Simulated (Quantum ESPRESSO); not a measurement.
# Monolayer T-TaS2, strain +2 %: surface electronic structure

Aim: the bands that angle-resolved photoemission would see on monolayer T-TaS2, strain +2 %, and the vacuum level. The plain 1×1 cell leaves out the charge-density wave that the real sheet forms. Spin–orbit coupling is left out of the bands unless a step names it.

Program: Quantum ESPRESSO 7.5. Level of theory: DFT, PBEsol, plane waves, ultrasoft GBRV pseudopotentials, scalar-relativistic. Results are calculated unless marked as measured.

### Step 1. Set-up

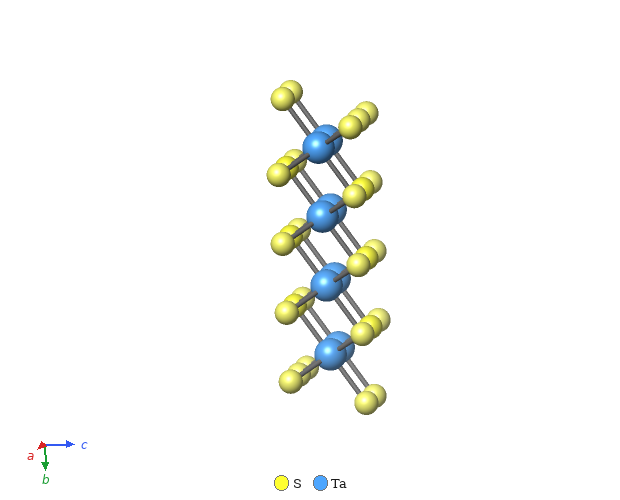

The cell as given, from the side, with the c axis across the page (sulfur yellow, tantalum blue). 1×3×1 cells are drawn. Some periodic images of atoms are drawn too.

The cell holds 3 atoms: 2 S and 1 Ta. Cell: a = 3.417 Å, b = 3.417 Å, c = 17.930 Å, α = 90.0°, β = 90.0°, γ = 120.0°. It derives from TaS2. How the cell was made: sheets cut from a layered crystal; 1 sheet; biaxial strain (%): 2. Regions: L1, 1 atom (1 S); L2, 1 atom (1 Ta); L3, 1 atom (1 S). Vacuum lies along c.

### Step 2. Relaxation

Levels and vacuum steps follow bond lengths, so the atoms are relaxed first. A dispersion term is on.

Contents of relax.in:

```
&control
  calculation = 'relax'
  prefix = 'pes'
  outdir = './tmp'
  pseudo_dir = './pp'
  tprnfor = .true.
  nstep = 45
  forc_conv_thr = 0.00117
/
&system
  ibrav = 0
  nat = 3
  ntyp = 2
  ecutwfc = 40.0
  ecutrho = 200.0
  occupations = 'smearing'
  nbnd = 21
  smearing = 'fd'
  degauss = 0.00147
  nspin = 2
  starting_magnetization(2) = -0.046
  vdw_corr = 'dft-d3'
  dftd3_version = 4
/
&electrons
  conv_thr = 1.8e-08
  mixing_beta = 0.3
  electron_maxstep = 120
  mixing_mode = 'local-TF'
/
&ions
/
ATOMIC_SPECIES
S 32.0600 s_pbesol_v1.4.uspp.F.UPF
Ta 180.9479 ta_pbesol_v1.uspp.F.UPF
CELL_PARAMETERS angstrom
 3.417000000 0.000000000 0.000000000
 -1.708500000 2.959208805 0.000000000
 0.000000000 0.000000000 17.930000000
ATOMIC_POSITIONS crystal
S 0.333333333 0.666666667 0.581706637
Ta 0.000000000 0.000000000 0.500000000
S 0.666666667 0.333333333 0.418293363
K_POINTS automatic
6 6 1 0 0 0
```

Command:

```
$ OMP_NUM_THREADS=1 mpirun -n 4 pw.x -nk 4 -in relax.in > relax.out
```

The program printed:

```text
Program PWSCF v.7.5 starts

     This program is part of the open-source Quantum ESPRESSO suite
     for quantum simulation of materials; please cite
         "P. Giannozzi et al., J. Phys.:Condens. Matter 21 395502 (2009);
         "P. Giannozzi et al., J. Phys.:Condens. Matter 29 465901 (2017);
         "P. Giannozzi et al., J. Chem. Phys. 152 154105 (2020);
          URL
     in publications or presentations arising from this work. More details at

     Parallel version (MPI & OpenMP), running on       4 processor cores
     Number of MPI processes:                 4
     Threads/MPI process:                     1

     MPI processes distributed on     1 nodes
     103085 MiB available memory on the printing compute node when the environment starts

     Current dimensions of program PWSCF are:
     Max number of different atomic species (ntypx) = 10
     Max number of k-points (npk) =  40000
     Max angular momentum in pseudopotentials (lmaxx) =  4
     Message from routine setup:
     using ibrav=0 with symmetry is DISCOURAGED, use correct ibrav instead

     K-points division:     npool     =       4
     Subspace diagonalization in iterative solution of the eigenvalue problem:
     a serial algorithm will be used

     G-vector sticks info
     --------------------
     sticks:   dense  smooth     PW     G-vecs:    dense   smooth      PW
     Sum         583     451    139                58659    41723    6981

     Using Slab Decomposition

     bravais-lattice index     =            0
     lattice parameter (alat)  =       6.4572  a.u.
     unit-cell volume          =    1223.4817 (a.u.)^3
     number of atoms/cell      =            3
     number of atomic types    =            2
     number of electrons       =        25.00
     number of Kohn-Sham states=           21
     kinetic-energy cutoff     =      40.0000  Ry
     charge density cutoff     =     200.0000  Ry
     scf convergence threshold =      1.8E-08
     mixing beta               =       0.3000
     number of iterations used =            8  local-TF  mixing
     energy convergence thresh.=      1.0E-04
     force convergence thresh. =      1.2E-03
     Exchange-correlation= SLA  PW   PSX  PSC
                           (   1   4  10   8   0   0   0)
     nstep                     =           45

     celldm(1)=   6.457194  celldm(2)=   0.000000  celldm(3)=   0.000000
     celldm(4)=   0.000000  celldm(5)=   0.000000  celldm(6)=   0.000000

     crystal axes: (cart. coord. in units of alat)
               a(1) = (   1.000000   0.000000   0.000000 )
               a(2) = (  -0.500000   0.866025   0.000000 )
               a(3) = (   0.000000   0.000000   5.247293 )

     reciprocal axes: (cart. coord. in units 2 pi/alat)
               b(1) = (  1.000000  0.577350 -0.000000 )
               b(2) = (  0.000000  1.154701  0.000000 )
               b(3) = (  0.000000 -0.000000  0.190574 )

     PseudoPot. # 1 for S  read from file:
     ./pp/s_pbesol_v1.4.uspp.F.UPF
     Pseudo is Ultrasoft + core correction, Zval =  6.0
     Generated by new atomic code, or converted to UPF format
     Using radial grid of  907 points,  6 beta functions with:
                l(1) =   0
                l(2) =   0
                l(3) =   1
                l(4) =   1
                l(5) =   2
                l(6) =   2
     Q(r) pseudized with  8 coefficients,  rinner =    1.300   1.300   1.300
                                                       1.300   1.300

     PseudoPot. # 2 for Ta read from file:
     ./pp/ta_pbesol_v1.uspp.F.UPF
     Pseudo is Ultrasoft + core correction, Zval = 13.0
     Generated by new atomic code, or converted to UPF format
     Using radial grid of  921 points,  7 beta functions with:
                l(1) =   0
                l(2) =   0
                l(3) =   1
                l(4) =   1
                l(5) =   2
                l(6) =   2
                l(7) =   3
     Q(r) pseudized with  6 coefficients,  rinner =    1.300   1.300   1.300
                                                       1.300   1.300   1.300
                                                       1.300

     atomic species   valence    mass     pseudopotential
     S                 6.00    32.06000     S ( 1.00)
     Ta               13.00   180.94790     Ta( 1.00)

     Starting magnetic structure
     atomic species   magnetization
     S               0.000
     Ta             -0.046

     12 Sym. Ops., with inversion, found

   Cartesian axes

     site n.     atom                  positions (alat units)
         1        S      tau(   1) = (  -0.0000000   0.5773503   3.0523851  )
         2        Ta     tau(   2) = (   0.0000000   0.0000000   2.6236465  )
         3        S      tau(   3) = (   0.5000000   0.2886751   2.1949078  )

     --------------------------------------------
     DFT-D3 Dispersion Correction (3-body terms):
     --------------------------------------------
       Reference C6 values for interpolation:

         atom   Coordination number   C6
         S          0.000           268.01
         S          0.995           261.99
         S          1.990           251.62
         Ta         0.000          2327.65
         Ta         1.946          1319.50
         Ta         2.899           917.54

       Values used:

         atom   Coordination number  R0_AB[au]  C6      C8
         S          3.311            3.128    251.62  12327.25
         Ta         9.562            3.872    917.54 163439.10
         S          3.311            3.128    251.62  12327.25

         Molecular C6 ( Ry / a.u.^6 ) =      3830.07

     number of k points=     7  Fermi-Dirac smearing, width (Ry)=  0.0015
                       cart. coord. in units 2pi/alat
        k(    1) = (   0.0000000   0.0000000   0.0000000), wk =   0.0277778
        k(    2) = (   0.0000000   0.1924501   0.0000000), wk =   0.1666667
        k(    3) = (   0.0000000   0.3849002   0.0000000), wk =   0.1666667
        k(    4) = (   0.0000000  -0.5773503   0.0000000), wk =   0.0833333
        k(    5) = (   0.1666667   0.2886751   0.0000000), wk =   0.1666667
        k(    6) = (   0.1666667   0.4811252   0.0000000), wk =   0.3333333
        k(    7) = (   0.3333333   0.5773503   0.0000000), wk =   0.0555556

     Dense  grid:    58659 G-vectors     FFT dimensions: (  30,  30, 160)

     Smooth grid:    41723 G-vectors     FFT dimensions: (  25,  25, 144)

     Estimated max dynamical RAM per process >     157.59 MB

     Estimated total dynamical RAM >     544.43 MB
     Generating pointlists ...
[...]
absolute magnetization    =     0.00 Bohr mag/cell

     iteration # 11     ecut=    40.00 Ry     beta= 0.30
     Davidson diagonalization with overlap
     ethr =  1.61E-08,  avg # of iterations =  3.4

     negative rho (up, down):  4.759E-02 4.759E-02

     total cpu time spent up to now is      172.8 secs

     total energy              =    -190.05214539 Ry
     estimated scf accuracy    <       0.00000117 Ry

     total magnetization       =    -0.00 Bohr mag/cell
     absolute magnetization    =     0.00 Bohr mag/cell

     iteration # 12     ecut=    40.00 Ry     beta= 0.30
     Davidson diagonalization with overlap
     ethr =  4.68E-09,  avg # of iterations =  4.5

     negative rho (up, down):  4.758E-02 4.759E-02

     total cpu time spent up to now is      176.3 secs

     total energy              =    -190.05214547 Ry
     estimated scf accuracy    <       0.00000013 Ry

     total magnetization       =    -0.00 Bohr mag/cell
     absolute magnetization    =     0.00 Bohr mag/cell

     iteration # 13     ecut=    40.00 Ry     beta= 0.30
     Davidson diagonalization with overlap
     ethr =  5.25E-10,  avg # of iterations =  1.9

     negative rho (up, down):  4.759E-02 4.758E-02

     total cpu time spent up to now is      179.3 secs

     total energy              =    -190.05214550 Ry
     estimated scf accuracy    <       0.00000005 Ry

     total magnetization       =    -0.00 Bohr mag/cell
     absolute magnetization    =     0.00 Bohr mag/cell

     iteration # 14     ecut=    40.00 Ry     beta= 0.30
     Davidson diagonalization with overlap
     ethr =  2.11E-10,  avg # of iterations =  2.1

     negative rho (up, down):  4.758E-02 4.758E-02

     total cpu time spent up to now is      182.5 secs

     total energy              =    -190.05214552 Ry
     estimated scf accuracy    <       0.00000004 Ry

     total magnetization       =     0.00 Bohr mag/cell
     absolute magnetization    =     0.00 Bohr mag/cell

     iteration # 15     ecut=    40.00 Ry     beta= 0.30
     Davidson diagonalization with overlap
     ethr =  1.59E-10,  avg # of iterations =  1.0

     negative rho (up, down):  4.759E-02 4.759E-02

     total cpu time spent up to now is      185.4 secs

     total energy              =    -190.05214552 Ry
     estimated scf accuracy    <          2.0E-09 Ry

     total magnetization       =    -0.00 Bohr mag/cell
     absolute magnetization    =     0.00 Bohr mag/cell

     iteration # 16     ecut=    40.00 Ry     beta= 0.30
     Davidson diagonalization with overlap
     ethr =  7.83E-12,  avg # of iterations =  3.9

     negative rho (up, down):  4.759E-02 4.759E-02

     total cpu time spent up to now is      189.1 secs

     total energy              =    -190.05214552 Ry
     estimated scf accuracy    <          5.7E-10 Ry

     total magnetization       =    -0.00 Bohr mag/cell
     absolute magnetization    =     0.00 Bohr mag/cell

     iteration # 17     ecut=    40.00 Ry     beta= 0.30
     Davidson diagonalization with overlap
     ethr =  2.28E-12,  avg # of iterations =  1.9

     negative rho (up, down):  4.759E-02 4.759E-02

     Magnetic moment per site  (integrated on atomic sphere of radius R)
     atom   1 (R=0.297)  charge=  4.2907  magn= -0.0000
     atom   2 (R=0.297)  charge=  9.5344  magn= -0.0000
     atom   3 (R=0.297)  charge=  4.2907  magn= -0.0000

     total cpu time spent up to now is      191.7 secs

     End of self-consistent calculation

 ------ SPIN UP ------------

[...]
k = 0.0000-0.5774 0.0000 (  5190 PWs)   bands (ev):

[...]
k = 0.1667 0.4811 0.0000 (  5197 PWs)   bands (ev):

[...]
k = 0.3333 0.5774 0.0000 (  5214 PWs)   bands (ev):

[...]
4.1853   6.3815   8.0934   8.0934   8.1243

 ------ SPIN DOWN ----------

          k = 0.0000 0.0000 0.0000 (  5289 PWs)   bands (ev):

[...]
3.9829   4.1283   4.5400   4.9060   5.1108

          k = 0.0000 0.1925 0.0000 (  5255 PWs)   bands (ev):

[...]
3.8914   4.7627   5.1471   5.6628   6.4976

          k = 0.0000 0.3849 0.0000 (  5225 PWs)   bands (ev):

[...]
4.2329   5.4938   6.1266   6.1968   6.7957

          k = 0.0000-0.5774 0.0000 (  5190 PWs)   bands (ev):

   -68.9749 -35.6526 -35.4683 -35.3593 -13.4125 -12.7375  -6.8733  -4.8977
    -4.3583  -4.1456  -2.9283  -2.2645  -1.0584   2.0976   2.5542   4.5098
     4.6226   4.7841   6.0452   6.9875   8.1740

          k = 0.1667 0.2887 0.0000 (  5239 PWs)   bands (ev):

   -68.9786 -35.5526 -35.4594 -35.3767 -13.8123 -13.1938  -5.3308  -5.2081
    -4.6687  -3.6740  -3.3111  -2.1297   0.2151   0.7064   2.1617   3.2184
     4.0855   5.7014   6.1495   6.6503   7.0623

          k = 0.1667 0.4811 0.0000 (  5197 PWs)   bands (ev):

   -68.9749 -35.6219 -35.5001 -35.3593 -13.2596 -12.9255  -6.2675  -5.2381
    -4.2588  -4.0128  -3.6548  -2.9015   0.0909   1.5446   2.3184   3.5844
     5.1337   5.9733   6.4370   7.3022   7.7802

          k = 0.3333 0.5774 0.0000 (  5214 PWs)   bands (ev):

   -68.9737 -35.5799 -35.5799 -35.3534 -12.9471 -12.9471  -5.5993  -5.4034
    -5.4034  -3.6907  -3.6907  -3.5058   0.9521   1.5785   1.5785   4.1853
     4.1853   6.3815   8.0934   8.0934   8.1243

     the Fermi energy is     0.0430 ev

!    total energy              =    -190.05214552 Ry
     estimated scf accuracy    <          7.1E-11 Ry
     smearing contrib. (-TS)   =      -0.00028238 Ry
     internal energy E=F+TS    =    -190.05186314 Ry

     The total energy is F=E-TS. E is the sum of the following terms:
     one-electron contribution =    -769.21663649 Ry
     hartree contribution      =     384.42004730 Ry
     xc contribution           =     -58.71894697 Ry
     ewald contribution        =     253.51193455 Ry
     DFT-D3 Dispersion         =      -0.04826153 Ry

     total magnetization       =    -0.00 Bohr mag/cell
     absolute magnetization    =     0.00 Bohr mag/cell

     convergence has been achieved in  17 iterations

     negative rho (up, down):  4.759E-02 4.759E-02

     Forces acting on atoms (cartesian axes, Ry/au):

     atom    1 type  1   force =     0.00000000    0.00000000    0.00003240
     atom    2 type  2   force =     0.00000000    0.00000000    0.00000000
     atom    3 type  1   force =    -0.00000000   -0.00000000   -0.00003240

     Total force =     0.000046     Total SCF correction =     0.000002
     Energy error            =      2.1E-05 Ry
     Gradient error          =      3.2E-05 Ry/Bohr

     bfgs converged in   4 scf cycles and   3 bfgs steps
     (criteria: energy <  1.0E-04 Ry, force <  1.2E-03 Ry/Bohr)

     End of BFGS Geometry Optimization

     Final energy             =    -190.0521455217 Ry

     File ./tmp/pes.bfgs deleted, as requested
Begin final coordinates

ATOMIC_POSITIONS (crystal)
S                0.3333333330        0.6666666670        0.5824439418
Ta               0.0000000000        0.0000000000        0.5000000000
S                0.6666666670        0.3333333330        0.4175560582
End final coordinates

     XML data file, charge density, pseudopotentials, collected wavefunctions

     Called by init_run:

     Called by electrons:

     Called by c_bands:

     Called by *egterg:

     Called by h_psi:
                                        0.00s GPU  (    1003 calls)

     General routines

     Parallel routines

=------------------------------------------------------------------------------=
   JOB DONE.
=------------------------------------------------------------------------------=
Note: The following floating-point exceptions are signalling: IEEE_UNDERFLOW_FLAG IEEE_DENORMAL
Note: The following floating-point exceptions are signalling: IEEE_UNDERFLOW_FLAG IEEE_DENORMAL
Note: The following floating-point exceptions are signalling: IEEE_UNDERFLOW_FLAG IEEE_DENORMAL
Note: The following floating-point exceptions are signalling: IEEE_UNDERFLOW_FLAG IEEE_DENORMAL
```

The job ended after 3.2 min (4 MPI ranks of Intel Xeon at 2.50GHz (Skylake/Cascade Lake), shared host).

Step by step:

| step | energy less that of the first step (eV) | largest force (eV/Å) |
| --- | --- | --- |
| 1 | 0.0000 | 0.2064 |
| 2 | -0.0015 | 0.1402 |
| 3 | -0.0024 | 0.0671 |
| 4 | -0.0027 | 0.0008 |
| 5 | -0.0027 | 0.0008 |

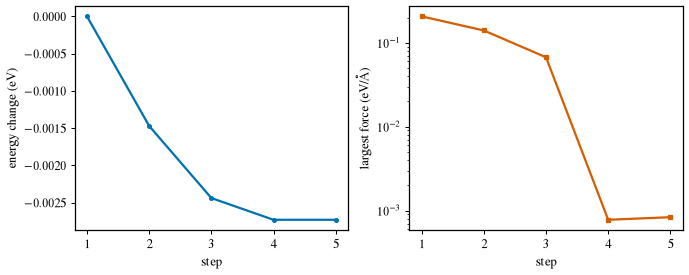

Energy and largest force along the relaxation.

The atoms that moved most (Å):

| atom | dx | dy | dz | length |
| --- | --- | --- | --- | --- |
| S1 | 0.000 | 0.000 | 0.013 | 0.013 |
| S3 | 0.000 | 0.000 | -0.013 | 0.013 |

The relaxed structure:

```xyz
3
Lattice="3.4170 0.0000 0.0000 -1.7085 2.9592 0.0000 0.0000 0.0000 17.9300" Properties=species:S:1:pos:R:3
S     0.0000    1.9728   10.4432
Ta    0.0000    0.0000    8.9650
S     1.7085    0.9864    7.4868
```

Numbers from this step:

```
free energy  : -2585.7912 eV
Fermi energy : 0.04297 eV
```

The relaxation ends 0.9 meV an atom lower, with a largest force of 8.3e-4 eV/Å.

(Continued in part 2 of 3.)

[Logs are printed without paths, hosts, clocks, repeated set-up lines and the standing remarks that a program may print on its own settings, such as how far it seeks lower states.]

[Hosts, paths, dates, database ids (printed as entryN), source tags and the programs' standing remarks are cut or masked in the printed files.]

[Maps of the electrostatic potential energy from the unnamed code leave out the sawtooth potential of an applied field or a dipole correction, so their vacuum need not be flat; work functions include it.]
